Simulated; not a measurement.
# Al₂H₂ (triplet): from Hartree-Fock to the top rungs at scale of all distances = 1.138, 6-31G, part 2 of 2

Gaussian basis; 6-31G, core rule «outside noble gas», up to 10 orbitals frozen. The steps go on from the part before.

## (12) CASSCF and MRCISD+Q, 8 electrons in 10 orbitals

Contents of in.yaml:

```yaml
crystal:
  periodic: [false, false, false]
  atoms:
    - {symbol: Al, position_ang: [0.000000, 0.000000, 1.308707]}
    - {symbol: Al, position_ang: [0.000000, 0.000000, -1.308707]}
    - {symbol: H, position_ang: [0.000000, 0.000000, 3.100537]}
    - {symbol: H, position_ang: [0.000000, 0.000000, -3.100537]}
basis:
  gaussian: {orbitals: 6-31G}
magnetization: {spin_polarized: false, initial_magnetization: 2}
correlation: {method: fic_mrcisd_q, electrons: outside_noble_gas, active_space: {window: {electrons: 8, orbitals: 10}, shells: [{species: Al, l: s, shell: 3}, {species: Al, l: p, shell: 3}, {species: H, l: s, shell: 1}]}}
```

The run is started by

```bash
> dft run in.yaml --threads 1 --pin off --events-out ev --progress --plain --max-ram 2393MiB
```

Output (excerpt; [...] marks lines left out):

```text
Functional definition: HF
  name "HF"
  cite "Fock, Z. Phys. 61, 126 (1930) doi:10.1007/BF01340294"
  parent pbe
[...]
597 factors; integrals over basis functions are off by at most 7.4e-8 eV
[...]
mean field -13192.60531055 eV, -484.8193028936 hartree, gradient 1.9e-6 eV, S^2 2.000000; 9 other end points of the search recorded, 0 dependent functions left out
reference -13192.60531055 eV, -484.8193028936 hartree; 15, 13 occupied and 15, 17 virtual orbitals, 597 factors
state -13194.96588405 eV, -484.9060523695 hartree
contracted CI cycle   1: correlation 0.00000000 eV, 0.0000000000 hartree, residual 3.84e0 eV
contracted CI cycle   2: correlation -0.46699444 eV, -0.0171617290 hartree, residual 9.27e-1 eV
contracted CI cycle   3: correlation -0.48980371 eV, -0.0179999545 hartree, residual 2.21e-1 eV
contracted CI cycle   4: correlation -0.49094911 eV, -0.0180420472 hartree, residual 6.34e-2 eV
contracted CI cycle   5: correlation -0.49102611 eV, -0.0180448767 hartree, residual 1.50e-2 eV
contracted CI cycle   6: correlation -0.49103104 eV, -0.0180450579 hartree, residual 3.54e-3 eV
contracted CI cycle   7: correlation -0.49103133 eV, -0.0180450685 hartree, residual 8.84e-4 eV
state -13194.96588405 eV, -484.9060523695 hartree; corrected -13195.46687965 eV, -484.9244636185 hartree
Total energy: -13195.46687965 eV, -484.9244636185 hartree
Checks for a lower state left out: starts, orbital_swaps
```

Run time: 7.5 s. Hardware: 1 thread of Arm Neoverse V1, shared host; peak memory 0.51 GiB.

From the report: 5,464 determinants; active occupations 1.95, 1.93, 1.91, 0.97, 0.97, 0.12, 0.05, 0.04, 0.04, 0.02.

## (13) CASSCF and NEVPT2, 8 electrons in 10 orbitals

Contents of in.yaml:

```yaml
crystal:
  periodic: [false, false, false]
  atoms:
    - {symbol: Al, position_ang: [0.000000, 0.000000, 1.308707]}
    - {symbol: Al, position_ang: [0.000000, 0.000000, -1.308707]}
    - {symbol: H, position_ang: [0.000000, 0.000000, 3.100537]}
    - {symbol: H, position_ang: [0.000000, 0.000000, -3.100537]}
basis:
  gaussian: {orbitals: 6-31G}
magnetization: {spin_polarized: false, initial_magnetization: 2}
correlation: {method: sc_nevpt2, electrons: outside_noble_gas, active_space: {window: {electrons: 8, orbitals: 10}, shells: [{species: Al, l: s, shell: 3}, {species: Al, l: p, shell: 3}, {species: H, l: s, shell: 1}]}}
```

The command is unchanged.

Output (excerpt; [...] marks lines left out):

```text
Functional definition: HF
  name "HF"
  cite "Fock, Z. Phys. 61, 126 (1930) doi:10.1007/BF01340294"
  parent pbe
[...]
597 factors; integrals over basis functions are off by at most 7.4e-8 eV
[...]
mean field -13192.60531055 eV, -484.8193028936 hartree, gradient 1.9e-6 eV, S^2 2.000000; 9 other end points of the search recorded, 0 dependent functions left out
reference -13192.60531055 eV, -484.8193028936 hartree; 15, 13 occupied and 15, 17 virtual orbitals, 597 factors
state -13194.96588405 eV, -484.9060523695 hartree
state -13194.96588405 eV, -484.9060523695 hartree; corrected -13195.31097419 eV, -484.9187341985 hartree
Total energy: -13195.31097419 eV, -484.9187341985 hartree
Checks for a lower state left out: starts, orbital_swaps
```

It took 5.5 s on 1 thread of Arm Neoverse V1, shared host.

From the report: 5,464 determinants; active occupations 1.95, 1.93, 1.91, 0.97, 0.97, 0.12, 0.05, 0.04, 0.04, 0.02.

## (14) Full CI

Edit in.yaml of step 13 so:

```diff
@@ -10,2 +10,2 @@
 magnetization: {spin_polarized: false, initial_magnetization: 2}
-correlation: {method: sc_nevpt2, electrons: outside_noble_gas, active_space: {window: {electrons: 8, orbitals: 10}, shells: [{species: Al, l: s, shell: 3}, {species: Al, l: p, shell: 3}, {species: H, l: s, shell: 1}]}}
+correlation: {method: fci, electrons: outside_noble_gas}
```

The command is unchanged.

Output (excerpt; [...] marks lines left out):

```text
Functional definition: HF
  name "HF"
  cite "Fock, Z. Phys. 61, 126 (1930) doi:10.1007/BF01340294"
  parent pbe
[...]
597 factors; integrals over basis functions are off by at most 7.4e-8 eV
[...]
mean field -13192.60531055 eV, -484.8193028936 hartree, gradient 1.9e-6 eV, S^2 2.000000; 9 other end points of the search recorded, 0 dependent functions left out
[...]
determinant -13192.60531055 eV, -484.8193028936 hartree, with singles and doubles -13195.33547730 eV, -484.9196346713 hartree
determinant -13192.14553389 eV, -484.8024064130 hartree, with singles and doubles -13194.66904742 eV, -484.8951438249 hartree
10 core orbitals not correlated: weight in the atoms' cores, before any rotation towards them, 1.000 or more for the frozen orbitals, at most 0.000 for the correlated occupied ones
reference -13192.60531055 eV, -484.8193028936 hartree; 5, 3 occupied and 15, 17 virtual orbitals, 597 factors
state -13195.47156895 eV, -484.9246359471 hartree
Total energy: -13195.47156895 eV, -484.9246359471 hartree
```

Wall time 65 s (1 thread of Arm Neoverse V1, shared host); peak memory 0.37 GiB.

From the report: 2,920,256 determinants, symmetry B1g.

## (15) How many determinants matter

Natural occupations of the FCI state about the gap (report; correlated orbitals 1 to 10): 1.944, 1.925, 1.905, 0.959, 0.959, 0.121, 0.048, 0.048, 0.047, 0.017. The count of effectively unpaired electrons, Σ n²(2 − n)², is 2.14; a single determinant of this spin has 2.

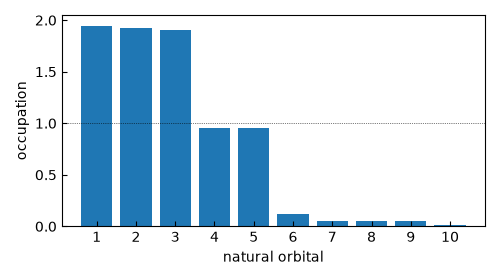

Natural occupations of the FCI state.

## (16) Misses and costs

The yardstick is full CI for this spin, exact in this basis with these frozen cores. Rows without a time come out of other runs: HF, MP2 and CCSD of CCSD(T), CCSDT of CCSDT(Q), CASSCF and MRCISD of the multireference runs. The times of RCCSD(T), UCCSD(T) include forces.

Differences are taken before rounding.

| method | energy from the lowest RHF (kcal/mol) | from FCI (kcal/mol) | time |
| --- | --- | --- | --- |
| RHF | 0.00 | +66.10 |  |
| UHF | -2.83 | +63.27 |  |
| RMP2 | -43.30 | +22.80 |  |
| UMP2 | -44.23 | +21.87 |  |
| CISD | -58.77 | +7.33 | 1.4 s |
| RCCSD | -62.95 | +3.15 |  |
| UCCSD | -63.02 | +3.08 |  |
| RCCSD(T) | -64.88 | +1.22 | 1.8 s |
| UCCSD(T) | -64.86 | +1.24 | 1.8 s |
| BCCD(T) | -64.86 | +1.24 | 1.7 s |
| RCCSDT | -65.74 | +0.36 |  |
| UCCSDT | -65.75 | +0.35 |  |
| CISDTQ | -65.77 | +0.33 | 9.5 s |
| RCCSDT(Q) | -65.97 | +0.13 | 4.9 s |
| UCCSDT(Q) | -65.98 | +0.12 | 4.6 s |
| CASSCF pair | -13.69 | +52.40 |  |
| NEVPT2 pair | -45.53 | +20.57 | 1.3 s |
| MRCISD pair | -60.82 | +5.28 |  |
| MRCISD+Q pair | -65.94 | +0.16 | 1.9 s |
| CASSCF valence | -54.44 | +11.66 |  |
| NEVPT2 valence | -62.40 | +3.70 | 5.5 s |
| MRCISD valence | -65.76 | +0.34 |  |
| MRCISD+Q valence | -65.99 | +0.11 | 7.5 s |
| FCI | -66.10 | 0 | 65 s |

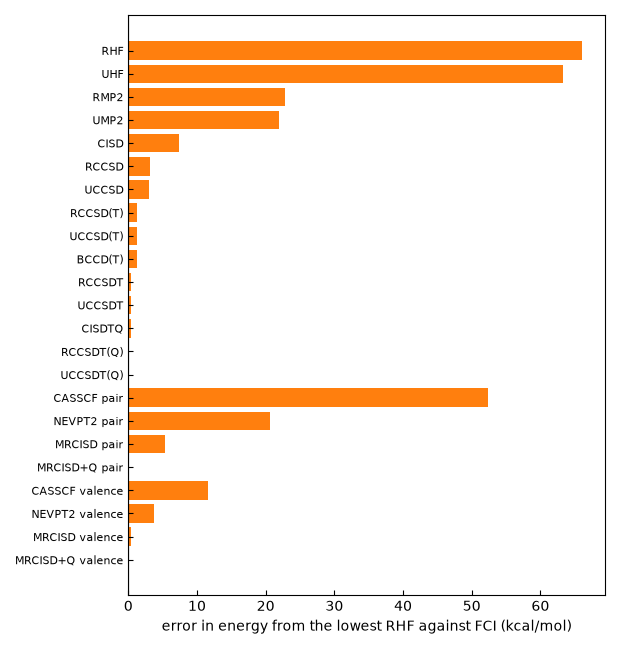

Deviations from FCI, method by method.

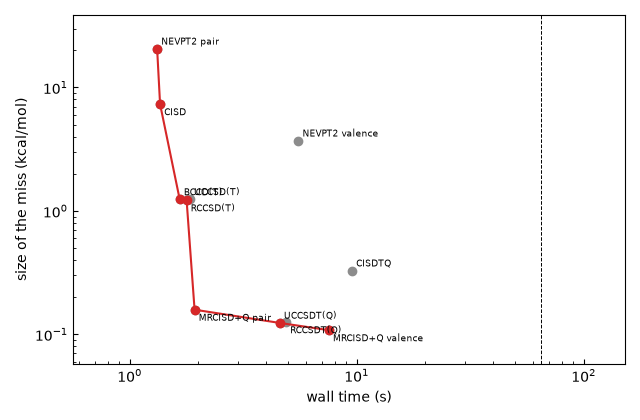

Accuracy for the time spent; red marks the levels that beat every quicker one drawn (of those quicker than the yardstick), and the dashed line is the time of FCI. Times are from a shared host.

## (17) Results

What follows sums up all 2 parts.

```
                         quantity                                                                                          value
         FCI below the RHF energy                                                                                     -2.8663 eV
                    RMP2 from FCI                                                                                +22.80 kcal/mol
                    UMP2 from FCI                                                                                +21.87 kcal/mol
                   RCCSD from FCI                                                                                 +3.15 kcal/mol
                RCCSD(T) from FCI                                                                                 +1.22 kcal/mol
                UCCSD(T) from FCI                                                                                 +1.24 kcal/mol
               RCCSDT(Q) from FCI                                                                                 +0.13 kcal/mol
               UCCSDT(Q) from FCI                                                                                 +0.12 kcal/mol
             NEVPT2 pair from FCI                                                                                +20.57 kcal/mol
           MRCISD+Q pair from FCI                                                                                 +0.16 kcal/mol
          NEVPT2 valence from FCI                                                                                 +3.70 kcal/mol
levels within 1 kcal/mol (43 meV)  RCCSDT, UCCSDT, CISDTQ, RCCSDT(Q), UCCSDT(Q), MRCISD+Q pair, MRCISD valence, MRCISD+Q valence
                    T1 diagnostic                                                                                          0.031
   effectively unpaired electrons                                                                                           2.14
```

What this shows: RCCSD(T) lands +1.22 kcal/mol from the yardstick (1.8 % of the correlation energy). One determinant dominates. Of the multireference levels listed MRCISD+Q valence comes nearest in total energy (+0.11 kcal/mol), which doesn't show that its space is the better one. These misses are within one basis, not against nature; the frozen cores of restricted and unrestricted runs differ, which can shift their rows.

MRCISD+Q valence reaches 0.11 kcal/mol from the reference in 7.5 s, where FCI took 65 s; the quickest level in the cost chart, NEVPT2 pair, takes 1.3 s and misses by 20.57 kcal/mol.
